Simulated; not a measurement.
# CH₄B (doublet): one geometry, many settings at a displaced geometry (v1)

What do other methods and options give for CH₄B (doublet) at this geometry, and how long do they take?

Computed with an electronic-structure code, Gaussian basis. Level: the settings change from run to run.

19 further runs of the same task are left out: 10 that didn't finish, 9 set aside as unsound or not needed. Runs told in other sessions of the task aren't counted.

**1. What is computed**

The geometry is a PBE0/def2-TZVP stationary point (not a proven minimum) with its atoms shifted at random (size 0.040 Å).

6 atoms, charge 0, spin multiplicity 2.

Atoms are counted from 1 here; the program's logs count them from 0.

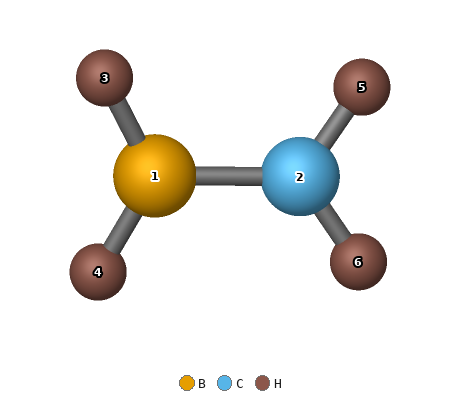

The geometry (boron amber, carbon blue, hydrogen brown); atoms are numbered from 1 in the order of the file.

**2. MP2 on UHF/cc-pVDZ**

The input, in.yaml:

```yaml
crystal:
  periodic: [false, false, false]
  atoms:
    - {symbol: B, position_ang: [0.005660, 0.007086, 0.807106]}
    - {symbol: C, position_ang: [0.004827, -0.009056, -0.727385]}
    - {symbol: H, position_ang: [0.124802, 1.081417, 1.356853]}
    - {symbol: H, position_ang: [-0.121996, -1.043724, 1.386656]}
    - {symbol: H, position_ang: [-0.174200, 0.911047, -1.385000]}
    - {symbol: H, position_ang: [0.053170, -0.916828, -1.347815]}
basis:
  gaussian: {orbitals: cc-pVDZ}
magnetization: {spin_polarized: true, initial_magnetization: 1}
correlation: {method: mp2, electrons: outside_noble_gas}
```

Started as:

```
$ dft run in.yaml --threads 1 --pin off --events-out ev --progress --plain --max-ram 2393MiB
```

Log:

```text
Functional definition: HF
  name "HF"
  cite "Fock, Z. Phys. 61, 126 (1930) doi:10.1007/BF01340294"
  parent pbe
  exchange = exact_x
  correlation = 0
435 factors; integrals over basis functions are off by at most 1.1e-3 eV
mean field evaluation 1: about -1762.9333 eV, gradient 1.1e1 eV
mean field evaluation 2: about -1762.9334 eV, gradient 1.1e1 eV
mean field evaluation 4: about -1763.9638 eV, gradient 1.2e0 eV
mean field evaluation 8: about -1763.9868 eV, gradient 2.3e-4 eV
mean field -1763.98677793 eV, -64.8253184156 hartree, gradient 1.7e-6 eV, S^2 0.758275; 0 other end points of the search recorded, 0 dependent functions left out
2 core orbitals not correlated: weight in the atoms' cores, before any rotation towards them, 1.000 or more for the frozen orbitals, at most 0.000 for the correlated occupied ones
reference -1763.98677793 eV, -64.8253184156 hartree; 6, 5 occupied and 40, 41 virtual orbitals, 435 factors
second order -5.49669523 eV of doubles, -0.00000000 eV of singles
Total energy: -1769.48347316 eV, -65.0273182397 hartree
```

It took 0.3 s on 1 thread of Intel Xeon at 2.80GHz, shared host.

From the report: ⟨S²⟩ of the determinant 0.758 (pure doublet: 0.75).

**3. CCSD(T) on UHF/cc-pVDZ**

Edit in.yaml of step 2 so:

```diff
@@ -12,2 +12,2 @@
 magnetization: {spin_polarized: true, initial_magnetization: 1}
-correlation: {method: mp2, electrons: outside_noble_gas}
+correlation: {method: ccsd_t, electrons: outside_noble_gas, diis_vectors: 12}
```

Launched as before.

Log (excerpt; [...] marks lines left out):

```text
Functional definition: HF
  name "HF"
  cite "Fock, Z. Phys. 61, 126 (1930) doi:10.1007/BF01340294"
  parent pbe
[...]
435 factors; integrals over basis functions are off by at most 1.1e-3 eV
[...]
mean field -1763.98677793 eV, -64.8253184156 hartree, gradient 1.7e-6 eV, S^2 0.758275; 1 other end points of the search recorded, 0 dependent functions left out
2 core orbitals not correlated: weight in the atoms' cores, before any rotation towards them, 1.000 or more for the frozen orbitals, at most 0.000 for the correlated occupied ones
reference -1763.98677793 eV, -64.8253184156 hartree; 6, 5 occupied and 40, 41 virtual orbitals, 435 factors
second order -5.49669523 eV of doubles, -0.00000000 eV of singles
cycle   1  -6.24596917 eV  change   -7.5e-1 eV  update   5.7e-2
[...]
cycle  11  -6.50880871 eV  change   -5.0e-6 eV  update   8.7e-6
perturbative correction -0.14599028 eV, -0.0053650439 hartree
Total energy: -1770.64157692 eV, -65.0698777679 hartree
```

It took 1.2 s on 1 thread of Intel Xeon at 2.80GHz, shared host.

From the report: ⟨S²⟩ of the determinant 0.758 (pure doublet: 0.75); correlation -6.6548 eV; T1 0.013; largest double amplitude 0.03.

**4. MRCISD+Q(relaxed)(5,5)/STO-3G**

Edit in.yaml of step 3 so:

```diff
@@ -10,4 +10,4 @@
 basis:
-  gaussian: {orbitals: cc-pVDZ}
-magnetization: {spin_polarized: true, initial_magnetization: 1}
-correlation: {method: ccsd_t, electrons: outside_noble_gas, diis_vectors: 12}
+  gaussian: {orbitals: STO-3G}
+magnetization: {spin_polarized: false, initial_magnetization: 1}
+correlation: {method: fic_mrcisd_q_relaxed, electrons: outside_noble_gas, active_space: {window: {electrons: 5, orbitals: 5}}}
```

Launched as before.

Log (excerpt; [...] marks lines left out):

```text
Functional definition: HF
  name "HF"
  cite "Fock, Z. Phys. 61, 126 (1930) doi:10.1007/BF01340294"
  parent pbe
[...]
181 factors; integrals over basis functions are off by at most 9.4e-5 eV
[...]
mean field -1742.21984818 eV, -64.0253985017 hartree, gradient 1.8e-6 eV, S^2 0.750000; 0 other end points of the search recorded, 0 dependent functions left out
reference -1742.21984818 eV, -64.0253985017 hartree; 8, 7 occupied and 6, 7 virtual orbitals, 181 factors
state -1743.30203072 eV, -64.0651679765 hartree
contracted CI cycle   1: correlation 0.00000000 eV, 0.0000000000 hartree, residual 9.36e0 eV
contracted CI cycle   2: correlation -1.76310221 eV, -0.0647928110 hartree, residual 1.76e0 eV
contracted CI cycle   3: correlation -1.83588431 eV, -0.0674675041 hartree, residual 4.80e-1 eV
contracted CI cycle   4: correlation -1.84185855 eV, -0.0676870532 hartree, residual 2.20e-1 eV
contracted CI cycle   5: correlation -1.84324059 eV, -0.0677378423 hartree, residual 9.24e-2 eV
contracted CI cycle   6: correlation -1.84347632 eV, -0.0677465051 hartree, residual 2.95e-2 eV
contracted CI cycle   7: correlation -1.84349949 eV, -0.0677473567 hartree, residual 9.26e-3 eV
contracted CI cycle   8: correlation -1.84350199 eV, -0.0677474487 hartree, residual 3.38e-3 eV
contracted CI cycle   9: correlation -1.84350240 eV, -0.0677474636 hartree, residual 1.78e-3 eV
contracted CI cycle  10: correlation -1.84350250 eV, -0.0677474674 hartree, residual 7.90e-4 eV
state -1743.30203072 eV, -64.0651679765 hartree; corrected -1745.22775238 eV, -64.1359369421 hartree
Total energy: -1745.22775238 eV, -64.1359369421 hartree
```

It took 0.42 s on 1 thread of Intel Xeon at 2.80GHz, shared host.

From the report: 100 determinants; active occupations 1.98, 1.97, 1.00, 0.03, 0.02.

**5. CCSD(T)/cc-pVDZ**

Edit in.yaml of step 4 so:

```diff
@@ -10,4 +10,6 @@
 basis:
-  gaussian: {orbitals: STO-3G}
+  gaussian: {orbitals: cc-pVDZ}
 magnetization: {spin_polarized: false, initial_magnetization: 1}
-correlation: {method: fic_mrcisd_q_relaxed, electrons: outside_noble_gas, active_space: {window: {electrons: 5, orbitals: 5}}}
+hamiltonian: {xc: {name: B3LYP}}
+correlation: {method: ccsd_t, electrons: valence}
+scf: {lower_state_search: light}
```

Same command.

Log (excerpt; [...] marks lines left out):

```text
Functional definition: B3LYP
  name "B3LYP"
  cite "Stephens, Devlin, Chabalowski & Frisch, J. Phys. Chem. 98, 11623 (1994) doi:10.1021/j100096a001"
  cite "Becke, Phys. Rev. A 38, 3098 (1988) doi:10.1103/PhysRevA.38.3098"
  cite "Lee, Yang & Parr, Phys. Rev. B 37, 785 (1988) doi:10.1103/PhysRevB.37.785"
  cite "Vosko, Wilk & Nusair, Can. J. Phys. 58, 1200 (1980) doi:10.1139/p80-159"
[...]
435 factors; integrals over basis functions are off by at most 1.1e-3 eV
[...]
mean field -1776.51926668 eV, -65.2858788825 hartree, gradient 5.7e-6 eV, S^2 0.750000; 0 other end points of the search recorded, 0 dependent functions left out
[...]
2 core orbitals not correlated: weight in the atoms' cores, before any rotation towards them, 1.000 or more for the frozen orbitals, at most 0.000 for the correlated occupied ones
reference -1763.66972427 eV, -64.8136669088 hartree; 6, 5 occupied and 40, 41 virtual orbitals, 435 factors
second order -5.70693173 eV of doubles, -0.19982770 eV of singles
cycle   1  -6.55538140 eV  change   -6.5e-1 eV  update   5.1e-2
[...]
cycle  11  -6.78330925 eV  change   -1.4e-6 eV  update   6.4e-6
perturbative correction -0.15760457 eV, -0.0057918611 hartree
Total energy: -1770.61063809 eV, -65.0687407869 hartree
```

Run time: 2 s. Hardware: 1 thread of Intel Xeon at 2.80GHz, shared host.

From the report: correlation -6.9409 eV; T1 0.015; largest double amplitude 0.03. The orbitals are Kohn-Sham ones, so correlation energy and T1 don't compare with those on Hartree-Fock orbitals.

**6. CCSD on ROHF/def2-mTZVP**

Edit in.yaml of step 5 so:

```diff
@@ -10,6 +10,6 @@
 basis:
-  gaussian: {orbitals: cc-pVDZ}
+  gaussian: {orbitals: def2-mTZVP}
 magnetization: {spin_polarized: false, initial_magnetization: 1}
-hamiltonian: {xc: {name: B3LYP}}
-correlation: {method: ccsd_t, electrons: valence}
+correlation: {method: ccsd, electrons: outside_noble_gas, diis_vectors: 12}
 scf: {lower_state_search: light}
+output: {forces: true}
```

Same command.

Log (excerpt; [...] marks lines left out):

```text
Functional definition: HF
  name "HF"
  cite "Fock, Z. Phys. 61, 126 (1930) doi:10.1007/BF01340294"
  parent pbe
[...]
498 factors; integrals over basis functions are off by at most 1.0e-3 eV
[...]
mean field -1764.16280989 eV, -64.8317874710 hartree, gradient 5.4e-6 eV, S^2 0.750000; 0 other end points of the search recorded, 0 dependent functions left out
2 core orbitals not correlated: weight in the atoms' cores, before any rotation towards them, 1.000 or more for the frozen orbitals, at most 0.000 for the correlated occupied ones
reference -1764.16280989 eV, -64.8317874710 hartree; 6, 5 occupied and 42, 43 virtual orbitals, 498 factors
second order -5.07050702 eV of doubles, -0.05097173 eV of singles
cycle   1  -5.71566307 eV  change   -5.9e-1 eV  update   5.8e-2
[...]
cycle  13  -5.97492943 eV  change   -3.0e-7 eV  update   1.3e-6
[...]
Total energy: -1770.13773932 eV, -65.0513620776 hartree
Atom 0 at     0.005660     0.007086     0.807106 Å, force     0.049701     0.186375    -0.260305 eV/Å
Atom 1 at     0.004827    -0.009056    -0.727385 Å, force    -0.504667     0.868032    -1.276418 eV/Å
Atom 2 at     0.124802     1.081417     1.356853 Å, force    -0.077443    -0.566169     0.019228 eV/Å
Atom 3 at    -0.121996    -1.043724     1.386656 Å, force     0.091071     0.437127     0.030467 eV/Å
Atom 4 at    -0.174200     0.911047    -1.385000 Å, force     0.370085    -1.169466     1.100904 eV/Å
Atom 5 at     0.053170    -0.916828    -1.347815 Å, force     0.071253     0.244101     0.386123 eV/Å
Dipole moment:    -0.015154    -0.010059    -0.207985 e Å
```

Run time: 3.5 s. Hardware: 1 thread of Intel Xeon at 2.80GHz, shared host.

From the report: correlation -5.9749 eV; T1 0.016; largest double amplitude 0.02.

**7. The runs in one table**

Where basis and cores are those of an earlier UCCSDT(Q)/cc-pVDZ run (-1770.6708 eV), and the records show the same count of frozen orbitals and kind of state, the miss against it is given; a blank cell means that this couldn't be shown.

```tsv
level	correlated	functions	energy (eV)	from UCCSDT(Q) (meV)	time
MP2 on UHF/cc-pVDZ	outside noble gas	48	-1769.4835	1187.3	0.3 s
CCSD(T) on UHF/cc-pVDZ	outside noble gas	48	-1770.6416	29.2	1.2 s
MRCISD+Q(relaxed)(5,5)/STO-3G	outside noble gas	14	-1745.2278		0.42 s
CCSD(T)/cc-pVDZ (on B3LYP orbitals)	valence	48	-1770.6106	60.1	2 s
CCSD on ROHF/def2-mTZVP	outside noble gas	50	-1770.1377		3.5 s
```

**8. Summary of results**

```
quantity                           value
    runs                               5
quickest       MP2 on UHF/cc-pVDZ, 0.3 s
 slowest  CCSD on ROHF/def2-mTZVP, 3.5 s
```

**Reading.** Total energies in different bases, with other cores or another treatment of relativity can't be set against each other. CCSD on ROHF/def2-mTZVP took 12 times as long as MP2 on UHF/cc-pVDZ; the jobs differ in more than the method. Among the correlated runs with a miss given, it spans +29 to +1187 meV. Cores frozen from Kohn-Sham orbitals shift the total energy.
